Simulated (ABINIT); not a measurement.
**Te: dielectric calculation (part 1 of 3)**

The run: dielectric calculation of Te (P3₁21, 3 atoms in the cell). Method and program: Kohn-Sham DFT of a periodic cell, LDA, PseudoDojo NC SR LDA v0.4.1 standard, no spin polarisation (ABINIT 10.8.3).

The structure derives from an entry of the Crystallography Open Database.

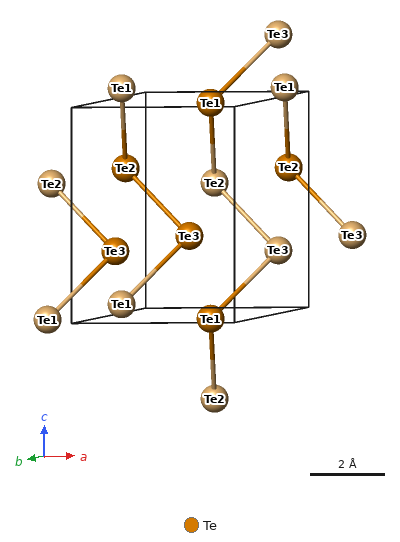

**Figure 1.** The structure as given in the input (ball-and-stick view of the cell of the calculation, seen at an oblique angle; neighbours outside the cell are drawn fainter; atoms are numbered from 1 in the order of the input). An atom can appear more than once, as a periodic image.

### Input
```
ndtset 3

pp_dirpath "./"
pseudos "Te.upf"

acell 4.454 4.454 5.924 Angstrom
rprim
     1.0000000000     0.0000000000     0.0000000000
    -0.5000000000     0.8660254038     0.0000000000
     0.0000000000     0.0000000000     1.0000000000
ntypat 1
znucl 52
natom 3
typat 1 1 1
xred
   0.7310000000   0.7310000000            0.0
            0.0   0.2690000000            2/3
   0.2690000000            0.0            1/3

ecut 35.0

ngkpt 6 6 4
nshiftk 1
shiftk 0.0 0.0 0.5

ixc 7

nband 24
occopt 1

nstep 80
diemac 6.0

prteig 0
prtebands 0
prtwf 0
prtden 0
prtpot 0

kptopt1 1
tolvrs1 1.0e-15
prtwf1 1

iscf2 -3
rfelfd2 2
rfdir2 1 1 1
getwfk2 1
kptopt2 2
nqpt2 1
qpt2 0.0 0.0 0.0
tolwfr2 1.0e-18
prtwf2 1

rfelfd3 3
rfdir3 1 1 1
getwfk3 1
getddk3 2
kptopt3 2
nqpt3 1
qpt3 0.0 0.0 0.0
tolvrs3 1.0e-10
```

### File mrgddb.in
```
merged_DDB
Te
2
runo_DS1_DDB
runo_DS3_DDB
```

### File anaddb.abi
```
ddb_filepath "merged_DDB"
output_file "anaddb.abo"
outdata_prefix "ana"
asr 1
chneut 1
dipdip 1
dieflag 2
enunit 0
```

Launch command:
```bash
mpirun --bind-to none -np 4 abinit run.abi > log 2>&1
mrgddb < mrgddb.in > mrgddb.log 2>&1
anaddb anaddb.abi > anaddb.log 2>&1
```

### What the program printed
```
.Version 10.8.3 of ABINIT
 DATASET    1 : space group P3_1 2 1 (#152); Bravais hP (primitive hexag.)
================================================================================
 Values of the parameters that define the memory need for DATASET  1.
     intxc =       0    ionmov =       0      iscf =       7    lmnmax =       6
     lnmax =       6     mgfft =      60  mpssoang =       3    mqgrid =    3001
     natom =       3  nloc_mem =       1    nspden =       1   nspinor =       1
    nsppol =       1      nsym =       6    n1xccc =    2501    ntypat =       1
    occopt =       1   xclevel =       1
       mpw =        6816          nfft =      138240          nkpt =          20
================================================================================
================================================================================

 DATASET    2 : space group P3_1 2 1 (#152); Bravais hP (primitive hexag.)
================================================================================
 Values of the parameters that define the memory need for DATASET  2 (RF).
     intxc =       0      iscf =      -3    lmnmax =       6     lnmax =       6
     mgfft =      60  mpssoang =       3    mqgrid =    3001     natom =       3
  nloc_mem =       1    nspden =       1   nspinor =       1    nsppol =       1
      nsym =       6    n1xccc =    2501    ntypat =       1    occopt =       1
   xclevel =       1
      nfft =      138240          nkpt =          72
================================================================================
================================================================================

 DATASET    3 : space group P3_1 2 1 (#152); Bravais hP (primitive hexag.)
================================================================================
 Values of the parameters that define the memory need for DATASET  3 (RF).
     intxc =       0      iscf =       7    lmnmax =       6     lnmax =       6
     mgfft =      60  mpssoang =       3    mqgrid =    3001     natom =       3
  nloc_mem =       1    nspden =       1   nspinor =       1    nsppol =       1
      nsym =       6    n1xccc =    2501    ntypat =       1    occopt =       1
   xclevel =       1
      nfft =      138240          nkpt =          72
================================================================================
================================================================================

--------------------------------------------------------------------------------
------------- Echo of variables that govern the present computation ------------
--------------------------------------------------------------------------------
 -outvars: echo values of preprocessed input variables --------
            acell      8.4168401648E+00  8.4168401648E+00  1.1194737570E+01 Bohr
              amu      1.27600000E+02
           diemac      6.00000000E+00
             ecut      3.50000000E+01 Hartree
           getddk1          0
           getddk2          0
           getddk3          2
           getwfk1          0
           getwfk2          1
           getwfk3          1
             iscf1          7
             iscf2         -3
             iscf3          7
              ixc           7
           jdtset        1    2    3
                       outvar_i_n : Printing only first  50 k-points.
           kptopt1          1
           kptopt2          2
           kptopt3          2
         kptrlatt        6    0    0      0    6    0      0    0    4
          kptrlen      4.47789503E+01
            natom           3
            nband1         24
            nband2         24
            nband3         24
           ndtset           3
            ngfft          48      48      60
             nkpt1         20
             nkpt2         72
             nkpt3         72
             nqpt1          0
             nqpt2          1
             nqpt3          1
            nstep          80
             nsym           6
           ntypat           1
        optdriver1          0
        optdriver2          1
        optdriver3          1
           prtden           0
        prtebands           0
           prteig           0
            prtwf1          1
            prtwf2          1
            prtwf3          0
           rfelfd1          0
           rfelfd2          2
           rfelfd3          3
            rprim      1.0000000000E+00  0.0000000000E+00  0.0000000000E+00
                      -5.0000000000E-01  8.6602540380E-01  0.0000000000E+00
                       0.0000000000E+00  0.0000000000E+00  1.0000000000E+00
           shiftk      0.00000000E+00  0.00000000E+00  5.00000000E-01
          spgroup         152
           tolvrs1     1.00000000E-15
           tolvrs2     0.00000000E+00
           tolvrs3     1.00000000E-10
           tolwfr1     0.00000000E+00
           tolwfr2     1.00000000E-18
           tolwfr3     0.00000000E+00
            typat      1  1  1
                       outvars : Printing only first  50 k-points.
           xangst      1.6279370000E+00  2.8196695956E+00  0.0000000000E+00
                      -5.9906300000E-01  1.0376075530E+00  3.9493333333E+00
                       1.1981260000E+00  0.0000000000E+00  1.9746666667E+00
            xcart      3.0763550802E+00  5.3284033012E+00  0.0000000000E+00
                      -1.1320650022E+00  1.9607941013E+00  7.4631583799E+00
                       2.2641300043E+00  0.0000000000E+00  3.7315791900E+00
             xred      7.3100000000E-01  7.3100000000E-01  0.0000000000E+00
                      -1.9905757477E-18  2.6900000000E-01  6.6666666667E-01
                       2.6900000000E-01  0.0000000000E+00  3.3333333333E-01
            znucl       52.00000

================================================================================

 chkinp: Checking input parameters for consistency, jdtset=   1.

 chkinp: Checking input parameters for consistency, jdtset=   2.

 chkinp: Checking input parameters for consistency, jdtset=   3.

================================================================================
== DATASET  1 ==================================================================

--- !DatasetInfo
iteration_state: {dtset: 1, }
dimensions: {natom: 3, nkpt: 20, mband: 24, nsppol: 1, nspinor: 1, nspden: 1, mpw: 6816, }
cutoff_energies: {ecut:  35.0, pawecutdg:  -1.0, }
electrons: {nelect:   4.80000000E+01, charge:   0.00000000E+00, occopt:   1.00000000E+00, tsmear:   1.00000000E-02, }
meta: {optdriver: 0, ionmov: 0, optcell: 0, iscf: 7, paral_kgb: 0, }
...

 Exchange-correlation functional for the present dataset will be:
  LDA: Perdew-Wang 92 LSD fit to Ceperley-Alder data - ixc=7
  J.P.Perdew and Y.Wang, PRB 45, 13244 (1992)

 Real(R)+Recip(G) space primitive vectors, cartesian coordinates (Bohr,Bohr^-1):
 R(1)=  8.4168402  0.0000000  0.0000000  G(1)=  0.1188094  0.0685947  0.0000000
 R(2)= -4.2084201  7.2891974  0.0000000  G(2)=  0.0000000  0.1371893  0.0000000
 R(3)=  0.0000000  0.0000000 11.1947376  G(3)=  0.0000000  0.0000000  0.0893277
 Unit cell volume ucvol=  6.8681965E+02 bohr^3
 Angles (23,13,12)=  9.00000000E+01  9.00000000E+01  1.20000000E+02 degrees

 getcut: wavevector=  0.0000  0.0000  0.0000  ngfft=  48  48  60
         ecut(hartree)=     35.000   => boxcut(ratio)=   2.01251

--- Pseudopotential description ------------------------------------------------
- pspini: atom type   1  psp file is ./Te.upf
  52.00000  16.00000  180309                  znucl, zion, pspdat
12 -1012 2 -1 1278                            pspcod,pspxc,lmax,lloc,mmax
     nproj     2     2     2

   5.20634819E+03                                ecore*ucvol(ha*bohr**3)
--------------------------------------------------------------------------------

================================================================================

--- !BeginCycle
iteration_state: {dtset: 1, }
solver: {iscf: 7, nstep: 80, nline: 4, wfoptalg: 0, }
tolerances: {tolvrs: 1.00E-15, }
...

     iter   Etot(hartree)      deltaE(h)  residm     vres2
 ETOT  1  -311.77328592499    -3.118E+02 1.275E+00 2.260E+01
 ETOT  2  -313.88386470695    -2.111E+00 5.593E-02 1.886E+01
 ETOT  3  -313.89233027306    -8.466E-03 8.774E-03 2.739E+00
 ETOT  4  -313.89300701094    -6.767E-04 6.230E-05 6.649E-02
 ETOT  5  -313.89303069136    -2.368E-05 6.058E-06 4.907E-04
 ETOT  6  -313.89303182384    -1.132E-06 1.383E-06 8.175E-05
 ETOT  7  -313.89303199049    -1.666E-07 1.212E-07 3.360E-05
 ETOT  8  -313.89303202044    -2.995E-08 3.695E-08 6.071E-08
 ETOT  9  -313.89303202442    -3.977E-09 3.716E-09 1.549E-08
 ETOT 10  -313.89303202511    -6.854E-10 1.179E-09 1.557E-09
 ETOT 11  -313.89303202523    -1.237E-10 1.213E-10 4.703E-10
 ETOT 12  -313.89303202525    -2.041E-11 3.797E-11 6.823E-11
 ETOT 13  -313.89303202526    -4.889E-12 4.099E-12 1.018E-11
 ETOT 14  -313.89303202526    -5.969E-12 1.251E-12 1.245E-12
 ETOT 15  -313.89303202526     2.160E-12 1.391E-13 1.533E-14
 ETOT 16  -313.89303202526     2.672E-12 4.278E-14 1.299E-13
 ETOT 17  -313.89303202526    -3.638E-12 4.696E-15 7.642E-15
 ETOT 18  -313.89303202526     5.684E-13 1.463E-15 3.015E-16

 At SCF step   18       vres2   =  3.01E-16 < tolvrs=  1.00E-15 =>converged.

 Cartesian components of stress tensor (hartree/bohr^3)
  sigma(1 1)=  7.14923847E-05  sigma(3 2)=  0.00000000E+00
  sigma(2 2)=  7.14923843E-05  sigma(3 1)=  0.00000000E+00
  sigma(3 3)=  6.62270989E-05  sigma(2 1)=  0.00000000E+00

--- !ResultsGS
iteration_state: {dtset: 1, }
comment   : Summary of ground state results
lattice_vectors:
- [  8.4168402,   0.0000000,   0.0000000, ]
- [ -4.2084201,   7.2891974,   0.0000000, ]
- [  0.0000000,   0.0000000,  11.1947376, ]
lattice_lengths: [   8.41684,    8.41684,   11.19474, ]
lattice_angles: [ 90.000,  90.000, 120.000, ] # degrees, (23, 13, 12)
lattice_volume:   6.8681965E+02
convergence: {deltae:  5.684E-13, res2:  3.015E-16, residm:  1.463E-15, diffor: null, }
etotal    :  -3.13893032E+02
entropy   :   0.00000000E+00
fermie    :   1.55663981E-01
cartesian_stress_tensor: # hartree/bohr^3
- [  7.14923847E-05,   0.00000000E+00,   0.00000000E+00, ]
- [  0.00000000E+00,   7.14923843E-05,   0.00000000E+00, ]
- [  0.00000000E+00,   0.00000000E+00,   6.62270989E-05, ]
pressure_GPa:  -2.0517E+00
xred      :
- [  7.3100E-01,   7.3100E-01,   0.0000E+00, Te]
- [ -1.9906E-18,   2.6900E-01,   6.6667E-01, Te]
- [  2.6900E-01,   0.0000E+00,   3.3333E-01, Te]
cartesian_forces: # hartree/bohr
- [ -1.22831004E-03,  -2.12749539E-03,  -2.56562951E-28, ]
- [ -1.22831004E-03,   2.12749539E-03,   5.13125902E-28, ]
- [  2.45662008E-03,  -6.86510882E-20,  -2.56562951E-28, ]
force_length_stats: {min:   2.45662008E-03, max:   2.45662008E-03, mean:   2.45662008E-03, }
...

 Integrated electronic density in atomic spheres:
 ------------------------------------------------
 Atom  Sphere_radius  Integrated_density
    1        2.00000         11.92042105
    2        2.00000         11.92042105
    3        2.00000         11.92042105
================================================================================

 ----iterations are completed or convergence reached----

 Mean square residual over all n,k,spin=   30.643E-19; max=  14.628E-16
 reduced coordinates (array xred) for    3 atoms
       0.731000000000      0.731000000000      0.000000000000
      -0.000000000000      0.269000000000      0.666666666667
       0.269000000000      0.000000000000      0.333333333333
 rms dE/dt=  1.1938E-02; max dE/dt=  1.0338E-02; dE/dt below (all hartree)
    1       0.010338489268      0.010338489268      0.000000000000
    2       0.010338489268     -0.020676978536     -0.000000000000
    3      -0.020676978536      0.010338489268      0.000000000000

 cartesian coordinates (angstrom) at end:
    1      1.62793700000000     2.81966959557192     0.00000000000000
    2     -0.59906300000000     1.03760755295328     3.94933333333333
    3      1.19812600000000     0.00000000000000     1.97466666666667

 cartesian forces (hartree/bohr) at end:
    1     -0.00122831003863    -0.00212749539432    -0.00000000000000
    2     -0.00122831003863     0.00212749539432     0.00000000000000
    3      0.00245662007726    -0.00000000000000    -0.00000000000000
 frms,max,avg= 1.4183303E-03 2.4566201E-03   0.000E+00  0.000E+00  0.000E+00 h/b

 cartesian forces (eV/Angstrom) at end:
    1     -0.06316224173113    -0.10940021179630    -0.00000000000000
    2     -0.06316224173113     0.10940021179630     0.00000000000000
    3      0.12632448346227    -0.00000000000000    -0.00000000000000
 frms,max,avg= 7.2933475E-02 1.2632448E-01   0.000E+00  0.000E+00  0.000E+00 e/A
 length scales=  8.416840164793  8.416840164793 11.194737569878 bohr
              =  4.454000000000  4.454000000000  5.924000000000 angstroms
 Fermi (or HOMO) energy (hartree) =   0.15566   Average Vxc (hartree)=  -0.36703
 Eigenvalues (hartree) for nkpt=  20  k points:
 kpt#   1, nband= 24, wtk=  0.01389, kpt=  0.0000  0.0000  0.1250 (reduced coord)
  -1.20645   -1.20573   -1.20434   -1.20433   -1.20402   -1.20175   -1.19966   -1.19965
  -1.19952   -1.19865   -1.19858   -1.19855   -1.19785   -1.19702   -1.19698   -0.33720
  -0.24451   -0.19313    0.04983    0.05243    0.06914    0.10317    0.10442    0.13252
 prteigrs : prtvol=0 or 1, do not print more k-points.

--- !EnergyTerms
iteration_state     : {dtset: 1, }
comment             : Components of total free energy in Hartree
kinetic             :  1.70355390596949E+02
hartree             :  8.05031422049037E+01
xc                  : -7.27423592686160E+01
Ewald energy        : -1.76407555221741E+02
psp_core            :  7.58037168314177E+00
local_psp           : -2.36500361313075E+02
non_local_psp       : -8.66816607068231E+01
total_energy        : -3.13893032025261E+02
total_energy_eV     : -8.54146453436145E+03
band_energy         : -3.68398204077117E+01
...

 Cartesian components of stress tensor (hartree/bohr^3)
  sigma(1 1)=  7.14923847E-05  sigma(3 2)=  0.00000000E+00
  sigma(2 2)=  7.14923843E-05  sigma(3 1)=  0.00000000E+00
  sigma(3 3)=  6.62270989E-05  sigma(2 1)=  0.00000000E+00

-Cartesian components of stress tensor (GPa)         [Pressure= -2.0517E+00 GPa]
- sigma(1 1)=  2.10337858E+00  sigma(3 2)=  0.00000000E+00
- sigma(2 2)=  2.10337856E+00  sigma(3 1)=  0.00000000E+00
- sigma(3 3)=  1.94846852E+00  sigma(2 1)=  0.00000000E+00

================================================================================
== DATASET  2 ==================================================================

--- !DatasetInfo
iteration_state: {dtset: 2, }
dimensions: {natom: 3, nkpt: 72, mband: 24, nsppol: 1, nspinor: 1, nspden: 1, mpw: 6816, }
cutoff_energies: {ecut:  35.0, pawecutdg:  -1.0, }
electrons: {nelect:   4.80000000E+01, charge:   0.00000000E+00, occopt:   1.00000000E+00, tsmear:   1.00000000E-02, }
meta: {optdriver: 1, rfelfd: 2, }
...

 mkfilename : getwfk/=0, take file _WFK from output of DATASET   1.

 Exchange-correlation functional for the present dataset will be:
  LDA: Perdew-Wang 92 LSD fit to Ceperley-Alder data - ixc=7
  J.P.Perdew and Y.Wang, PRB 45, 13244 (1992)

 Real(R)+Recip(G) space primitive vectors, cartesian coordinates (Bohr,Bohr^-1):
 R(1)=  8.4168402  0.0000000  0.0000000  G(1)=  0.1188094  0.0685947  0.0000000
 R(2)= -4.2084201  7.2891974  0.0000000  G(2)=  0.0000000  0.1371893  0.0000000
 R(3)=  0.0000000  0.0000000 11.1947376  G(3)=  0.0000000  0.0000000  0.0893277
 Unit cell volume ucvol=  6.8681965E+02 bohr^3
 Angles (23,13,12)=  9.00000000E+01  9.00000000E+01  1.20000000E+02 degrees
 setup1 : take into account q-point for computing boxcut.

 getcut: wavevector=  0.0000  0.0000  0.0000  ngfft=  48  48  60
         ecut(hartree)=     35.000   => boxcut(ratio)=   2.01251
--------------------------------------------------------------------------------

 ==>  initialize data related to q vector <==

 The list of irreducible perturbations for this q vector is:
    1)    idir= 1    ipert=   4
    2)    idir= 2    ipert=   4
    3)    idir= 3    ipert=   4

================================================================================

--------------------------------------------------------------------------------
 Perturbation wavevector (in red.coord.)   0.000000  0.000000  0.000000
 Perturbation : derivative vs k along direction   1
 The set of symmetries contains only one element for this perturbation.
 symkpt : not enough symmetry to change the number of k points.

--------------------------------------------------------------------------------
```
